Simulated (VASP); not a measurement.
**Dynamics of MoS2 at finite temperature**

Aim: follow MoS2 in time and read averages from the run. The start is a cell from a database of measured crystal structures.

Calculated with VASP 6.6.1; PBE, no spin polarisation; plane waves and PAW (Mo, S).

**1. The starting structure**

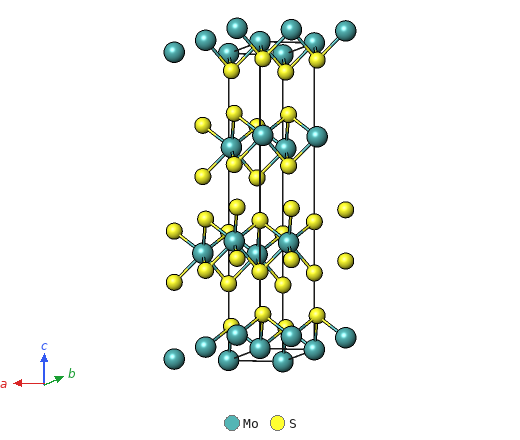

The starting structure, seen from a free direction (molybdenum teal, sulfur yellow). 2×2×1 cells are drawn. This picture shows the conventional cell, with its axes. Bonds to atoms that aren't drawn are left out. Some periodic images of atoms are drawn too.

Structure file:

```xyz
3
Lattice="1.5800 0.9122 6.1500 -1.5800 0.9122 6.1500 0.0000 -1.8244 6.1500" Properties=species:S:1:pos:R:3 pbc="T T T"
Mo    0.0000    0.0000    0.0000
S     0.0000    0.0000    7.6936
S     0.0000    0.0000    4.6125
```

**2. Relax the host**

The later steps need the crystal at this functional's own lattice; a raised cutoff keeps the stress reliable while the cell changes.

INCAR reads:

```
SYSTEM = MoS2
PREC = Accurate
ENCUT = 350
EDIFF = 1E-06
NELM = 120
ISMEAR = 0
SIGMA = 0.1
LREAL = .FALSE.
ALGO = Normal
GGA = PE
NBANDS = 15
LASPH = .TRUE.
LORBIT = 11
LWAVE = .FALSE.
LCHARG = .FALSE.
KPAR = 4
IBRION = 2
NSW = 40
ISIF = 3
EDIFFG = -0.02
POTIM = 0.4
```

POSCAR reads:

```
MoS2
1.0
    1.5800000000      0.9122134253      6.1500000000
   -1.5800000000      0.9122134253      6.1500000000
    0.0000000000     -1.8244268506      6.1500000000
Mo S
1 2
Direct
    0.0000000000      0.0000000000      0.0000000000
    0.4170000000      0.4170000000      0.4170000000
    0.2500000000      0.2500000000      0.2500000000
```

KPOINTS reads:

```
Automatic mesh
0
Gamma
7 7 7
0 0 0
```

Potentials, in the order of the species: Mo and S (PBE family, release 64).

Launch:

```sh
mpirun -np 4 vasp_std
```

The log of the run:

```text
[banner, memory and clock lines left out]
running    4 mpi-ranks, on    1 nodes
 distrk:  each k-point on    1 cores,    4 groups
 distr:  one band on    1 cores,    1 groups

 POSCAR found type information on POSCAR MoS
 POSCAR found :  2 types and       3 ions
 LDA part: xc-table for (Slater+PW92), standard interpolation
 POSCAR, INCAR and KPOINTS ok, starting setup
 FFT: planning ... GRIDC
 FFT: planning ... GRID_SOFT
 FFT: planning ... GRID
 WAVECAR not read
 entering main loop
       N       E                     dE             d eps       ncg     rms          rms(c)
DAV:   1     0.600233002229E+02    0.60023E+02   -0.63391E+03  1352   0.751E+02
DAV:   2    -0.195470960185E+02   -0.79570E+02   -0.74923E+02  1713   0.183E+02
DAV:   3    -0.231978217829E+02   -0.36507E+01   -0.36308E+01  1642   0.415E+01
DAV:   4    -0.232384020592E+02   -0.40580E-01   -0.40562E-01  1839   0.483E+00
DAV:   5    -0.232392012520E+02   -0.79919E-03   -0.79911E-03  1712   0.651E-01    0.266E+01
DAV:   6    -0.220920118693E+02    0.11472E+01   -0.43284E+00  1558   0.162E+01    0.924E+00
DAV:   7    -0.218616265436E+02    0.23039E+00   -0.17069E+00  1546   0.122E+01    0.745E+00
DAV:   8    -0.217354420874E+02    0.12618E+00   -0.22339E-01  1691   0.418E+00    0.148E+00
DAV:   9    -0.217362387242E+02   -0.79664E-03   -0.29425E-02  1691   0.126E+00    0.536E-01
DAV:  10    -0.217352971329E+02    0.94159E-03   -0.57287E-03  1664   0.562E-01    0.107E-01
DAV:  11    -0.217352266231E+02    0.70510E-04   -0.55980E-04  1768   0.213E-01    0.225E-02
DAV:  12    -0.217352395098E+02   -0.12887E-04   -0.29687E-05  1747   0.401E-02    0.161E-02
DAV:  13    -0.217352561840E+02   -0.16674E-04   -0.21027E-05  1684   0.305E-02    0.924E-03
DAV:  14    -0.217352559695E+02    0.21450E-06   -0.79215E-07  1580   0.695E-03
   1 F= -.21735256E+02 E0= -.21735256E+02  d E =-.217353E+02
 curvature:   0.00 expect dE= 0.000E+00 dE for cont linesearch  0.000E+00
 trial: gam= 0.00000 g(F)=  0.205E-01 g(S)=  0.125E+00 ort = 0.000E+00 (trialstep = 0.100E+01)
 search vector abs. value=  0.146E+00
 bond charge predicted
       N       E                     dE             d eps       ncg     rms          rms(c)
DAV:   1    -0.218958121633E+02   -0.16056E+00   -0.63000E+00  1544   0.161E+01    0.533E+00
DAV:   2    -0.217478769040E+02    0.14794E+00   -0.28565E-01  1593   0.327E+00    0.293E+00
DAV:   3    -0.217037832843E+02    0.44094E-01   -0.13567E-01  1691   0.191E+00    0.857E-01
DAV:   4    -0.217015485558E+02    0.22347E-02   -0.76986E-03  1677   0.837E-01    0.516E-01
DAV:   5    -0.217015320848E+02    0.16471E-04   -0.18151E-03  1733   0.340E-01    0.413E-01
DAV:   6    -0.217013358464E+02    0.19624E-03   -0.59836E-04  1579   0.185E-01    0.216E-02
DAV:   7    -0.217013249049E+02    0.10941E-04   -0.53025E-05  1803   0.568E-02    0.274E-02
DAV:   8    -0.217013246358E+02    0.26902E-06   -0.77114E-06  1677   0.185E-02
   2 F= -.21701325E+02 E0= -.21701325E+02  d E =0.339313E-01
[... from here on, the cycles between the ionic steps are left out ...]
   3 F= -.21763165E+02 E0= -.21763165E+02  d E =-.279088E-01
   4 F= -.21763167E+02 E0= -.21763167E+02  d E =-.279114E-01
   5 F= -.21765060E+02 E0= -.21765060E+02  d E =-.189252E-02
   6 F= -.21769667E+02 E0= -.21769667E+02  d E =-.649914E-02
   7 F= -.21774245E+02 E0= -.21774245E+02  d E =-.110775E-01
   8 F= -.21775496E+02 E0= -.21775496E+02  d E =-.125092E-02
   9 F= -.21778531E+02 E0= -.21778531E+02  d E =-.428569E-02
  10 F= -.21781445E+02 E0= -.21781445E+02  d E =-.720032E-02
  11 F= -.21781535E+02 E0= -.21781535E+02  d E =-.728989E-02
  12 F= -.21783182E+02 E0= -.21783182E+02  d E =-.164765E-02
  13 F= -.21784364E+02 E0= -.21784364E+02  d E =-.282935E-02
  14 F= -.21784989E+02 E0= -.21784989E+02  d E =-.624724E-03
  15 F= -.21785030E+02 E0= -.21785030E+02  d E =-.665574E-03
  16 F= -.21785328E+02 E0= -.21785328E+02  d E =-.298331E-03
  17 F= -.21785393E+02 E0= -.21785393E+02  d E =-.362802E-03
 curvature:  -1.05 expect dE=-0.106E-03 dE for cont linesearch -0.769E-07
 trial: gam= 0.10021 g(F)=  0.604E-04 g(S)=  0.410E-04 ort = 0.100E-04 (trialstep = 0.698E+00)
 search vector abs. value=  0.117E-03
 bond charge predicted
       N       E                     dE             d eps       ncg     rms          rms(c)
DAV:   1    -0.217854515442E+02   -0.58045E-04   -0.41627E-03  1320   0.377E-01    0.439E-02
DAV:   2    -0.217854419845E+02    0.95597E-05   -0.12966E-04  1754   0.910E-02    0.216E-02
DAV:   3    -0.217854366882E+02    0.52963E-05   -0.10538E-05  1747   0.295E-02    0.965E-03
DAV:   4    -0.217854342509E+02    0.24373E-05   -0.46455E-06  1677   0.145E-02    0.576E-03
DAV:   5    -0.217854335928E+02    0.65806E-06   -0.12144E-06  1255   0.695E-03
  18 F= -.21785434E+02 E0= -.21785434E+02  d E =-.410402E-04
 trial-energy change:   -0.000041  1 .order   -0.000042   -0.000072   -0.000012
 step:   0.8373(harm=  0.8373)  dis= 0.00096  next Energy=   -21.785435 (dE=-0.429E-04)
 reached required accuracy - stopping structural energy minimisation
```

Elapsed: 7.6 min, on 4 MPI ranks of AMD EPYC 7R43, shared host; peak memory 0.85 GiB; 30 min of CPU time.

Lines that name or quote the potential files are left out of all logs, and their timing lines are given in words.

Parts of OUTCAR (step 2):

```text
ion  position               nearest neighbor table
   1  0.000  0.000  0.000-   3 2.39   3 2.39   3 2.39   2 2.39   2 2.39   2 2.39
   2  0.417  0.417  0.417-   1 2.39   1 2.39   1 2.39
   3  0.250  0.250  0.250-   1 2.39   1 2.39   1 2.39

  LATTYP: Found a trigonal (rhomboedric) cell.
 ALAT       =     6.4149071181
 COS(alpha) =     0.8786713335

 Subroutine GETGRP returns: Found  6 space group operations
 (whereof  6 operations were pure point group operations)

The static configuration has the point symmetry C_3v.

 Found     44 irreducible k-points:

   k-points           NKPTS =     44   k-points in BZ     NKDIM =     44   number of bands    NBANDS=     15

   dimension x,y,z NGX =    40 NGY =   40 NGZ =   40
   dimension x,y,z NGXF=    80 NGYF=   80 NGZF=   80

   ENCUT  =  350.0 eV  25.72 Ry    5.07 a.u.   9.79  9.79  9.79*2*pi/ulx,y,z

   NELECT =      18.0000    total number of electrons

 k-points in reciprocal lattice and weights: Automatic mesh
   0.00000000  0.00000000  0.00000000       0.003
   0.14285714 -0.00000000 -0.00000000       0.017
   0.28571429 -0.00000000  0.00000000       0.017
   0.42857143 -0.00000000  0.00000000       0.017
   0.14285714  0.14285714 -0.00000000       0.017
   0.28571429  0.14285714 -0.00000000       0.035
   0.42857143  0.14285714  0.00000000       0.035
  -0.42857143  0.14285714 -0.00000000       0.035
  -0.28571429  0.14285714  0.00000000       0.035
[...]
0.42857143  0.42857143  0.42857143       0.006
  -0.42857143  0.42857143  0.42857143       0.017

 average (electrostatic) potential at core
       1 -39.2252       2 -87.0814       3 -87.0807

 E-fermi :   5.0650

 k-point     1 :       0.0000    0.0000    0.0000
  band No.  band energies     occupation
    ...
      5       1.6062      2.00000
      6       2.7157      2.00000
      7       2.7157      2.00000
      8       3.1912      2.00000
      9       3.8537      2.00000
     10       6.9719      0.00000
     11       6.9719      0.00000
     12       7.2395      0.00000
     13       7.2395      0.00000
     14      10.4319      0.00000
    ...

 k-point     2 :       0.1429   -0.0000   -0.0000
  band No.  band energies     occupation
    ...
      5       1.7234      2.00000
      6       1.9141      2.00000
      7       2.2880      2.00000
      8       3.5050      2.00000
      9       3.8201      2.00000
     10       6.4917      0.00000
     11       6.8685      0.00000
     12       6.9456      0.00000
     13       7.4126      0.00000
     14      11.5050      0.00000
    ...

 k-point     3 :       0.2857   -0.0000    0.0000
  band No.  band energies     occupation
    ...
      5       0.5000      2.00000
      6       1.5617      2.00000
      7       2.6369      2.00000
      8       2.9683      2.00000
      9       3.2841      2.00000
     10       6.2048      0.00000
     11       6.5042      0.00000
     12       7.5628      0.00000
     13       8.0613      0.00000
     14      11.9666      0.00000
    ...

  Total       -0.0238705     -0.0238705      0.0339466      0.0000000     -0.0000000      0.0000000
  in kB       -0.6538824     -0.6538824      0.9298946      0.0000000     -0.0000000      0.0000000
  external PRESSURE =      -0.1259567 kB  Pullay stress =       0.0000000 kB

  energy-cutoff  :      350.00
  volume of cell :       58.49
      direct lattice vectors                 reciprocal lattice vectors
     1.591631759  0.918929024  6.664953490     0.314143015  0.181370554  0.050012852
    -1.591631759  0.918929024  6.664953490    -0.314143015  0.181370554  0.050012852
    -0.000000000 -1.837858049  6.664953490     0.000000000 -0.362741109  0.050012852

 POSITION                                       TOTAL-FORCE (eV/Angst)
 -----------------------------------------------------------------------------------
     -0.00000      0.00000      0.00196        -0.000000     -0.000000      0.008819
     -0.00000      0.00000      8.23011         0.000000      0.000000     -0.012120
     -0.00000      0.00000      5.10450        -0.000000      0.000000      0.003301
 -----------------------------------------------------------------------------------
    total drift:                                0.000000     -0.000000      0.000184

  FREE ENERGIE OF THE ION-ELECTRON SYSTEM (eV)
  ---------------------------------------------------
  free  energy   TOTEN  =       -21.7854335928 eV

  energy  without entropy=      -21.7854335928  energy(sigma->0) =      -21.78543359

 reached required accuracy - stopping structural energy minimisation

 total charge
# of ion       s       p       d       tot
------------------------------------------
    1        0.416   0.598   4.413   5.427
    2        1.365   2.331   0.000   3.696
    3        1.364   2.332   0.000   3.696
--------------------------------------------------
tot          3.145   5.261   4.413  12.819

[... 3 further parts left out ...]
```

CONTCAR:

```
MoS2
   1.00000000000000
     1.5916317588280928    0.9189290243901223    6.6649534897670550
    -1.5916317588280928    0.9189290243901223    6.6649534897670550
    -0.0000000000000000   -1.8378580487802445    6.6649534897670550
  Mo              S
     1     2
Direct
     0.0000981836934799    0.0000981836934799    0.0000981836934799
     0.4116114389212834    0.4116114389212834    0.4116114389212834
     0.2552903773852379    0.2552903773852379    0.2552903773852379
```

This run has no spin polarisation, although Mo can carry a moment. The gap is read on the k-mesh alone, so it is an upper bound where the band edges lie off the mesh. After so large a change of volume the plane waves of the start cell no longer fit, so the final stress carries a basis-set error. The data set Mo keeps the semicore shell frozen, which is cheaper and a little less accurate. The run keeps the 6 symmetry operations of its start, so it cannot find a distortion of lower symmetry.

Step by step:

| step | energy less that of the first step (eV) | largest force (eV/Å) | pressure (GPa) | volume (Å³) |
| --- | --- | --- | --- | --- |
| 1 | 0.0000 | 0.5542 | 5.28 | 53.18 |
| 2 | 0.0339 | 1.0758 | -6.37 | 56.86 |
| 3 | -0.0279 | 0.1695 | 0.14 | 54.62 |
| 4 | -0.0279 | 0.1579 | 0.25 | 54.59 |
| 5 | -0.0298 | 0.1367 | 0.20 | 54.77 |
| 6 | -0.0344 | 0.1269 | 0.08 | 55.30 |
| 7 | -0.0390 | 0.2704 | -0.07 | 56.39 |
| 8 | -0.0402 | 0.2244 | -0.10 | 56.48 |
| 9 | -0.0433 | 0.0854 | -0.17 | 56.77 |
| 10 | -0.0462 | 0.1949 | -0.28 | 57.35 |
| 11 | -0.0463 | 0.2568 | -0.31 | 57.47 |
| 12 | -0.0479 | 0.2026 | -0.06 | 57.64 |
| 13 | -0.0491 | 0.0967 | 0.42 | 57.94 |
| 14 | -0.0497 | 0.0586 | 0.10 | 58.19 |
| 15 | -0.0498 | 0.0893 | -0.01 | 58.29 |
| 16 | -0.0501 | 0.0472 | 0.00 | 58.39 |
| 17 | -0.0501 | 0.0323 | 0.02 | 58.47 |
| 18 | -0.0502 | 0.0121 | -0.01 | 58.49 |

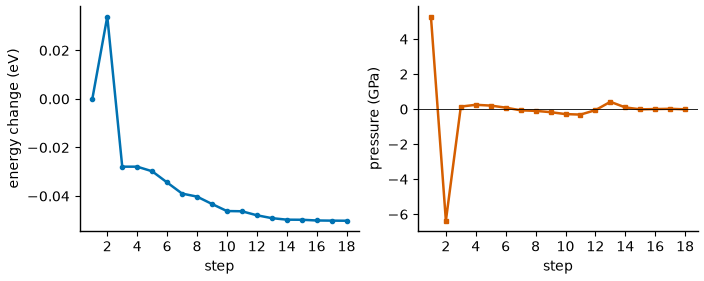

Energy and pressure along the relaxation.

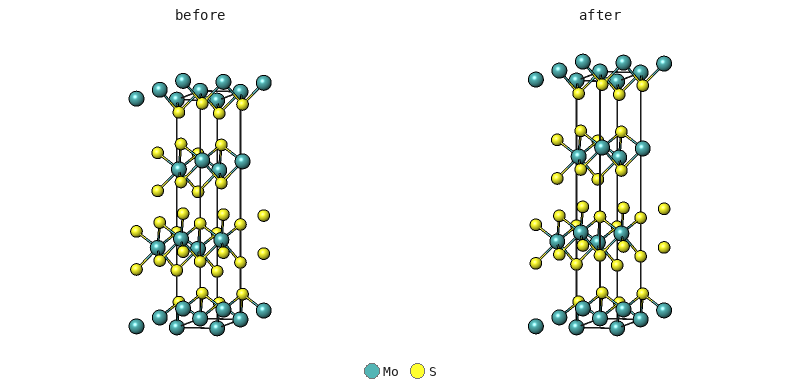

Before and after, at one scale. Bonds to atoms that aren't drawn are left out.

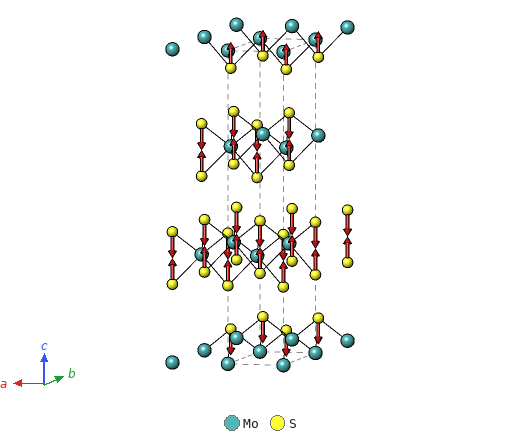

Displacements in the relaxation, exaggerated, measured against the changing cell; the longest in the cell stands for 0.11 Å. Bonds to atoms that aren't drawn are left out. 2×2×1 conventional cells are drawn. Some periodic images of atoms are drawn too.

| conventional cell, symmetrised | before | after | change |
| --- | --- | --- | --- |
| a (Å) | 3.160 | 3.183 | +0.7 % |
| b (Å) | 3.160 | 3.183 | +0.7 % |
| c (Å) | 18.450 | 19.995 | +8.4 % |
| volume (Å³/atom) | 17.73 | 19.50 | +10.0 % |

The atoms that moved most (Å, as changes of fractional coordinates times the final cell):

| atom | dx | dy | dz | length |
| --- | --- | --- | --- | --- |
| S2 | 0.000 | 0.000 | -0.108 | 0.108 |
| S3 | 0.000 | 0.000 | 0.106 | 0.106 |

The relaxed structure:

```
Mo S
1.0
     1.59163    0.91893    6.66495
    -1.59163    0.91893    6.66495
     0.00000   -1.83786    6.66495
Mo S
1 2
Cartesian
  0.0000 0.0000 0.0020
  0.0000 0.0000 8.2301
  0.0000 0.0000 5.1045
```

Numbers from this step:

| Property | Result |
| --- | --- |
| electronic cycles | 131 |
| electrons | 18 |
| free energy (TOTEN) | -21.79 eV |
| Fermi energy | 5.065 eV |
| metallic | no |
| gap on the k-mesh | 1.389 eV |
| least direct gap on the k-mesh | 2.097 eV |

The run ended after 18 ionic steps, 0.050 eV below its first step, once forces and stress met EDIFFG = -0.02.

An edge changed by 8 % against the database cell. Without a dispersion term, weakly bound directions of a crystal swell by this much or more.

[end of part 1 of 4]

[Lines on the potential files, build, host, timing and source positions are cut from VASP's logs without a mark.]

[Logs are printed without paths, hosts, clocks, repeated set-up lines and the standing remarks that a program may print on its own settings, such as how far it seeks lower states.]

[Hosts, paths, dates, database ids (printed as entryN), source tags and the programs' standing remarks are cut or masked in the printed files.]

[Runs that stopped without an error message from VASP are left out.]
